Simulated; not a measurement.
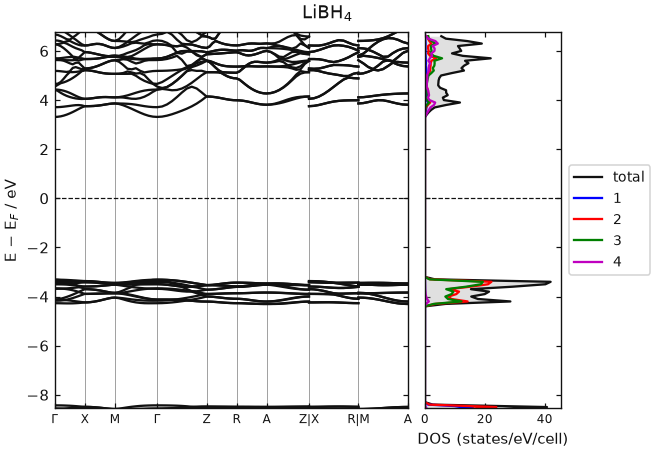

Band structure and density of states. Energies are counted from the Fermi level. The partial curves are projected on Löwdin-orthogonalised atomic shells; they sum to less than the total at higher energies, where shells without a projector contribute.

System: LiBH₄, space group P4_2/mnm, 24 atoms in the cell.

Level of theory: DFT PBE, scalar-relativistic, plane waves, PAW, no spin polarisation, 4×4×6 k mesh.

Question: The numbered curves are projections. Which is which? The candidates: B 2p, B 2s, H 1s, Li 2s.

Answer: 1 is B 2s; 2 is H 1s; 3 is B 2p; 4 is Li 2s.

Question: Is there a gap? Give its size, its kind and where the band edges lie.

Answer: The bands leave a gap. The gap along this path is 6.63 eV and direct: both edges lie at Γ.

The structure is an invented one, so it need not be a known or stable phase.

Cost: the PBE single point behind this (24 atoms in its input) needed 2.9 min (wall time) on one thread of Arm Neoverse V1, with a peak memory of 1.4 GiB. The host was shared with other jobs. The program was a development build.
